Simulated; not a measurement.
## Geometry relaxation, with input and output: HfV₂ (part 1 of 2)

HfV₂ (6 atoms in the cell), computed with DFT PBEsol, scalar-relativistic, plane waves, PAW, no spin polarisation.

The structure derives from an entry of the Crystallography Open Database.

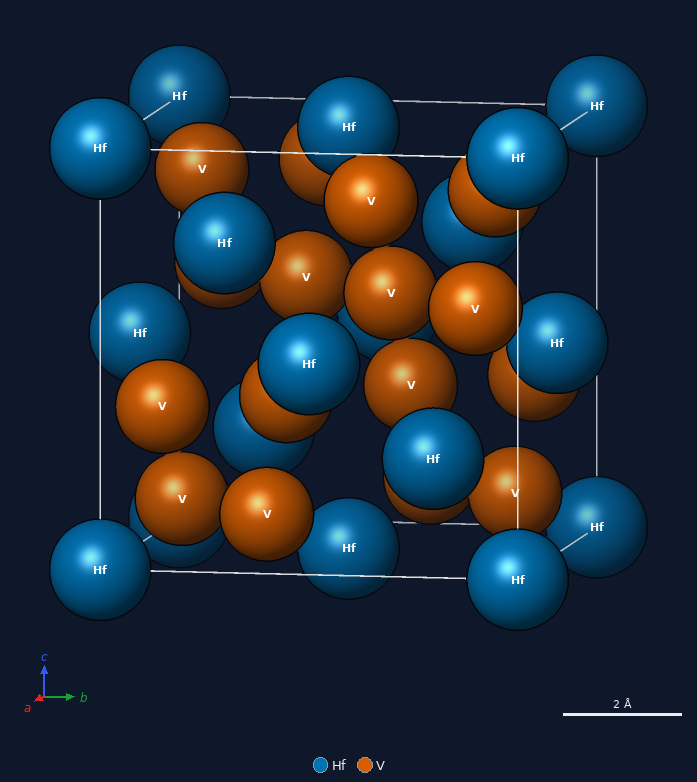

*The structure as given in the input (spheres-only view of the cell 4 times as large as that of the calculation, set on its symmetry axes, seen slightly off an axis).*

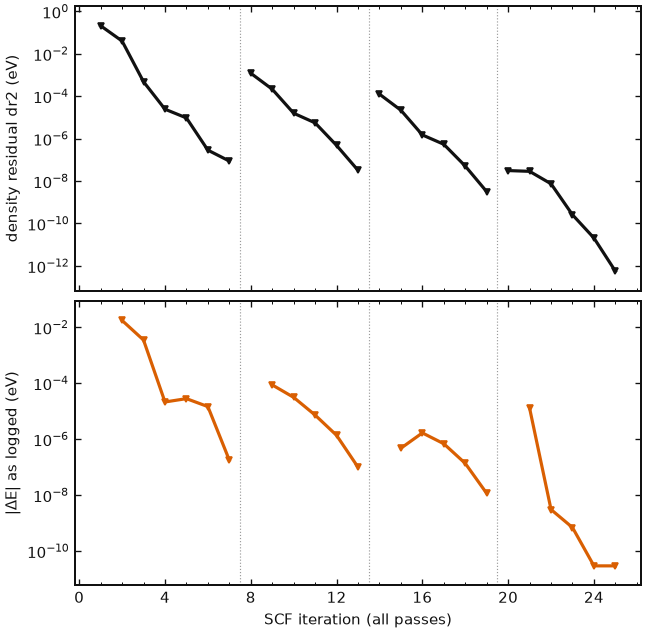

*Convergence of the self-consistent field: density residual dr2 and size of the energy change against the SCF iteration. The dotted lines part the SCF passes of the relaxation: geometry steps, rejected trials and re-solves on a re-selected basis.*

The passes take 7, 6, 6 and 6 iterations.

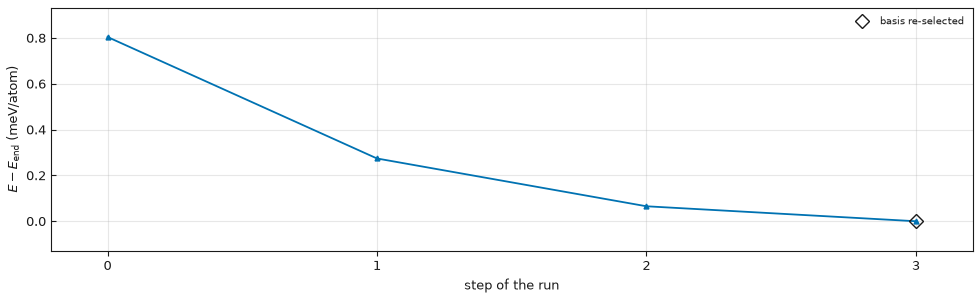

*Progress of the relaxation, step by step (the first geometry is step 0 here and step 1 in the log).*

After 2 geometry steps the energy has fallen by 0.7 meV per atom. All forces vanish by symmetry, so only the cell relaxes. The pressure goes from 1.59 to −0.01 GPa. The atoms keep their places relative to the cell (all moves are under 0.005 Å). The volume changes by +1.0 %, with a = b = c 7.218 → 7.243 Å (+0.3 %). Among the contacts that change: Hf1–Hf2 3.125 → 3.136 Å, Hf1–V3 2.992 → 3.003 Å, V3–V4 2.552 → 2.561 Å. The space group stays Fd-3m (No. 227). A last SCF at the same geometry on a re-selected plane-wave basis shifts the energy by −0.1 meV per atom. (Atoms are counted from 1 in the order of the input.)

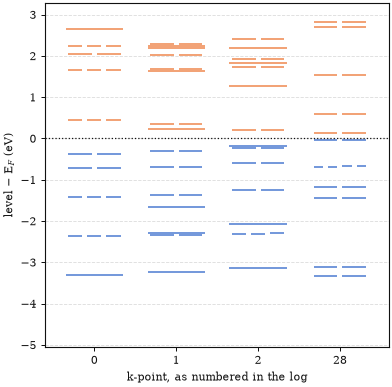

*Kohn–Sham levels near the Fermi level (dotted) at the few k-points that the log prints; levels within 0.02 eV of each other stand side by side.*

The system is metallic on the full mesh.

The input that produced these results follows, with the program's output.

Input file
```yaml
crystal:
  lattice:
    - [0.0, 3.6089360899, 3.6089360899]
    - [3.6089360899, 0.0, 3.6089360899]
    - [3.6089360899, 3.6089360899, 0.0]
  atoms:
    - { symbol: Hf, position: [0.0, 0.0, 0.0] }
    - { symbol: Hf, position: [0.25, 0.25, 0.25] }
    - { symbol: V, position: [0.625, 0.625, 0.625] }
    - { symbol: V, position: [0.125, 0.625, 0.625] }
    - { symbol: V, position: [0.625, 0.625, 0.125] }
    - { symbol: V, position: [0.625, 0.125, 0.625] }
basis:
  ecutwfc: 420
kpoints:
  mp_grid: { grid: [8, 8, 8] }
hamiltonian:
  xc: pbesol
scf:
  occupations: { method: fermi_dirac, width: 0.15 }
output:
  forces: true
  stress: true
  eigenvalues: true
relax:
  adjacent_minimum: "off"
  f_tol: 0.001
  max_steps: 60
  cell: { stress_tol: 0.01 }
```

Launch command:
```bash
dft run input.yaml --threads 4 --pin off --max-ram 10240MiB --backend cpu --events-out ev --progress --plain --runs-dir out
```

Output
```
band count auto-derived: 64 (N_el = 104.0; filled up to band 52; 63 by the electrons, moments and atoms)
Engine: dft, aarch64-unknown-linux-gnu
Pseudopotentials: kind: paw
Pseudopotential: Hf, paw, valence charge 26, recommended cutoff 420 eV (normal), Hf.paw
Pseudopotential: V, paw, valence charge 13, recommended cutoff 420 eV (normal), V.paw
Functional definition: PBEsol
  exchange = pbesol_x
  correlation = pbesol_c
Crystal: 6 atoms, lattice volume = 94.009 Å³
Basis set: ecut = 420 eV, 1837 PW (Γ), exchange–correlation on 72×72×72 points (8 copies of the dense FFT grid, shifted against one another)
Bands: 64, of which v1, the nominal top of the filled ones, is band 52 counted from 1 (51 counted from 0)
Symmetry: 48 space group operations
Space group: Fd-3m (ITA 227), of the structure as read, at distance tolerance 4.5e-5 Å
k-points: 29 of 512
Non-local potential: Hf, projectors of the file, l = 0: 3, l = 1: 2, l = 2: 2, l = 3: 3
Non-local potential: V, projectors of the file, l = 0: 3, l = 1: 2, l = 2: 3, l = 3: 1
PAW form: soft (Blöchl's): semilocal exchange-correlation on the pseudo side does not see the compensation charge
PAW frozen core: Hf, regenerated for the run's functional, and the local potential with it (the file was generated under x = pbe(κ = 0.804, μ = 0.2195149727645171), c = pbe(β = 0.06672455060314922))
PAW frozen core: V, regenerated for the run's functional, and the local potential with it (the file was generated under x = pbe(κ = 0.804, μ = 0.2195149727645171), c = pbe(β = 0.06672455060314922))
PAW one-centre angular grid: Hf, 590 points (default); XC on 64 Gauss nodes
PAW one-centre angular grid: V, 590 points (default); XC on 64 Gauss nodes
Initial density: superposition of atomic densities (neutral atoms: chi_scale 0, normalization atom), corrected by the library's trained network
Initial wavefunctions: pseudopotential atomic-orbital guess
Functional: x = pbesol(κ = 0.804, μ = 0.12345679012345678), c = pbesol(β = 0.046)
SCF iter   1: F=—  HF=-42737.464514 eV  |F-HF|=—  |Δ(HF+E_count)|=         —  Δρ=1.20e-2  dr2=2.08e-1  ethr=1.77e-3  ⟨swp⟩=4.0  Hψ=5315  notcnv=0
preconditioner: auto → Kerker (q_TF=auto, 2.775 Å⁻¹)  [metal: Δε(μ)=0.009 eV  Ē_g=12.226 eV  σ=0.150 eV  W_gap=0.02  n_scr=26 (ndim 8)  ℏωp=31.6 eV  f_vac=0.000  D(μ)=11.15/eV (n_scr^D=168)]
SCF iter   2: F=—  HF=-42737.447054 eV  |F-HF|=—  |Δ(HF+E_count)|=   1.75e-2  Δρ=5.07e-3  dr2=3.95e-2  ethr=2.00e-4  ⟨swp⟩=1.0  Hψ=2146  notcnv=0
SCF iter   3: F=—  HF=-42737.443572 eV  |F-HF|=—  |Δ(HF+E_count)|=   3.48e-3  Δρ=6.71e-4  dr2=4.76e-4  ethr=3.80e-5  ⟨swp⟩=2.0  Hψ=2140  notcnv=0
SCF iter   4: F=—  HF=-42737.443551 eV  |F-HF|=—  |Δ(HF+E_count)|=   2.12e-5  Δρ=1.79e-4  dr2=2.42e-5  ethr=4.57e-7  ⟨swp⟩=3.0  Hψ=3684  notcnv=0
SCF iter   5: F=—  HF=-42737.443579 eV  |F-HF|=—  |Δ(HF+E_count)|=   2.79e-5  Δρ=8.54e-5  dr2=9.38e-6  ethr=2.32e-8  ⟨swp⟩=2.8  Hψ=3353  notcnv=0
SCF iter   6: F=—  HF=-42737.443564 eV  |F-HF|=—  |Δ(HF+E_count)|=   1.45e-5  Δρ=2.34e-5  dr2=2.84e-7  ethr=9.02e-9  ⟨swp⟩=3.0  Hψ=3499  notcnv=0
SCF iter   7: F=-42737.443564 eV  HF=-42737.443564 eV  |F-HF|=6.70e-8  |Δ(HF+E_count)|=   1.76e-7  Δρ=9.88e-6  dr2=8.68e-8  ethr=9.62e-11  ⟨swp⟩=5.0  Hψ=6782  notcnv=0
SCF 1 converged in 7 iterations: F = -42737.443564 eV  dr2 = 8.68e-8
  greatest PAW one-centre occupation: 1.000 electrons in one spin orbital (limit 2), on the V atom at site 5 (counted from 0), in its partial waves of l = 0
relax step   1: F+E_penalty+E_count = -42737.44356418 eV  Δ(F+E_penalty+E_count) = +0.000e0 eV  max|allowed force component| = 1.156e-18 eV/Å  Δτ_max = 0.0000 Å  P = +1.588 GPa  Ω = 94.009 Å³  (7 SCF iters, dr2 threshold 1.00e-7 eV, accepted)
Crystal: 6 atoms, lattice volume = 95.454 Å³
Initial density: handed on by an earlier stage of this run
Initial wavefunctions: those handed on with the density
iter 1 solved again at ethr=1.07e-6 eV; its pass at ethr=3.10e-3 eV (dr2=1.11e-3 eV) is discarded
SCF iter   1: F=—  HF=-42737.446810 eV  |F-HF|=—  |Δ(HF+E_count)|=         —  Δρ=1.07e-3  dr2=1.20e-3  ethr=1.07e-6  ⟨swp⟩=1.2  Hψ=7942  notcnv=0
preconditioner: auto → Kerker (q_TF=auto, 2.768 Å⁻¹)  [metal: Δε(μ)=0.015 eV  Ē_g=12.145 eV  σ=0.150 eV  W_gap=0.03  n_scr=26 (ndim 8)  ℏωp=31.3 eV  f_vac=0.000  D(μ)=11.37/eV (n_scr^D=168)]
SCF iter   2: F=—  HF=-42737.446724 eV  |F-HF|=—  |Δ(HF+E_count)|=   8.65e-5  Δρ=4.82e-4  dr2=2.12e-4  ethr=1.07e-6  ⟨swp⟩=2.1  Hψ=2308  notcnv=0
SCF iter   3: F=—  HF=-42737.446755 eV  |F-HF|=—  |Δ(HF+E_count)|=   3.10e-5  Δρ=1.48e-4  dr2=1.56e-5  ethr=2.04e-7  ⟨swp⟩=2.0  Hψ=2688  notcnv=0
SCF iter   4: F=—  HF=-42737.446748 eV  |F-HF|=—  |Δ(HF+E_count)|=   7.21e-6  Δρ=8.11e-5  dr2=5.48e-6  ethr=1.50e-8  ⟨swp⟩=2.0  Hψ=3254  notcnv=0
iter 5 did not close the SCF: its close was put off for the readings that it lacked (scf_convergence_deferred on its scf_iter line)
SCF iter   5: F=-42737.446746 eV  HF=-42737.446746 eV  |F-HF|=2.86e-7  |Δ(HF+E_count)|=   1.36e-6  Δρ=2.23e-5  dr2=4.75e-7  ethr=5.27e-9  ⟨swp⟩=2.0  Hψ=2355  notcnv=0
SCF iter   6: F=-42737.446746 eV  HF=-42737.446746 eV  |F-HF|=1.90e-8  |Δ(HF+E_count)|=   9.87e-8  Δρ=6.43e-6  dr2=3.18e-8  ethr=4.57e-10  ⟨swp⟩=2.4  Hψ=6732  notcnv=0
SCF 2 converged in 6 iterations: F = -42737.446746 eV  dr2 = 3.18e-8
relax step   2: F+E_penalty+E_count = -42737.44674612 eV  Δ(F+E_penalty+E_count) = -3.182e-3 eV  max|allowed force component| = 2.014e-17 eV/Å  Δτ_max = 0.0000 Å  P = -0.735 GPa  Ω = 95.454 Å³  energy of the carried Pulay correction = -5.449e-4 eV  (6 SCF iters, dr2 threshold 6.00e-7 eV, accepted)
Crystal: 6 atoms, lattice volume = 94.992 Å³
iter 1 solved again at ethr=1.07e-7 eV; its pass at ethr=3.10e-3 eV (dr2=1.12e-4 eV) is discarded
SCF iter   1: F=—  HF=-42737.447998 eV  |F-HF|=—  |Δ(HF+E_count)|=         —  Δρ=3.41e-4  dr2=1.24e-4  ethr=1.07e-7  ⟨swp⟩=2.0  Hψ=7837  notcnv=0
preconditioner: auto → Kerker (q_TF=auto, 2.770 Å⁻¹)  [metal: Δε(μ)=0.007 eV  Ē_g=12.149 eV  σ=0.150 eV  W_gap=0.01  n_scr=26 (ndim 8)  ℏωp=31.4 eV  f_vac=0.000  D(μ)=11.29/eV (n_scr^D=168)]
SCF iter   2: F=—  HF=-42737.447997 eV  |F-HF|=—  |Δ(HF+E_count)|=   4.70e-7  Δρ=1.52e-4  dr2=2.16e-5  ethr=1.07e-7  ⟨swp⟩=2.1  Hψ=2230  notcnv=0
SCF iter   3: F=—  HF=-42737.447999 eV  |F-HF|=—  |Δ(HF+E_count)|=   1.66e-6  Δρ=4.62e-5  dr2=1.48e-6  ethr=2.08e-8  ⟨swp⟩=2.0  Hψ=2688  notcnv=0
iter 4 did not close the SCF: its close was put off for the readings that it lacked (scf_convergence_deferred on its scf_iter line)
SCF iter   4: F=-42737.447998 eV  HF=-42737.447998 eV  |F-HF|=3.83e-7  |Δ(HF+E_count)|=   6.80e-7  Δρ=2.54e-5  dr2=5.35e-7  ethr=1.42e-9  ⟨swp⟩=2.0  Hψ=3261  notcnv=0
iter 5 did not close the SCF: its close was put off for the readings that it lacked (scf_convergence_deferred on its scf_iter line)
SCF iter   5: F=-42737.447998 eV  HF=-42737.447998 eV  |F-HF|=3.21e-8  |Δ(HF+E_count)|=   1.35e-7  Δρ=7.25e-6  dr2=5.04e-8  ethr=5.15e-10  ⟨swp⟩=2.0  Hψ=2378  notcnv=0
SCF iter   6: F=-42737.447998 eV  HF=-42737.447998 eV  |F-HF|=1.83e-9  |Δ(HF+E_count)|=   1.14e-8  Δρ=2.03e-6  dr2=3.13e-9  ethr=4.85e-11  ⟨swp⟩=1.4  Hψ=5275  notcnv=0
SCF 3 converged in 6 iterations: F = -42737.447998 eV  dr2 = 3.13e-9
  greatest PAW one-centre occupation: 1.000 electrons in one spin orbital (limit 2), on the V atom at site 4 (counted from 0), in its partial waves of l = 0
relax step   3: F+E_penalty+E_count = -42737.44799796 eV  Δ(F+E_penalty+E_count) = -1.252e-3 eV  max|allowed force component| = 1.002e-17 eV/Å  Δτ_max = 0.0000 Å  P = -0.010 GPa  Ω = 94.992 Å³  energy of the carried Pulay correction = -3.716e-4 eV  (6 SCF iters, dr2 threshold 6.00e-7 eV, accepted)
Initial wavefunctions: pseudopotential atomic-orbital guess (no wavefunctions were taken with the density)
iter 1 solved again at ethr=3.29e-8 eV; its pass at ethr=3.10e-3 eV (dr2=3.42e-5 eV) is discarded
```
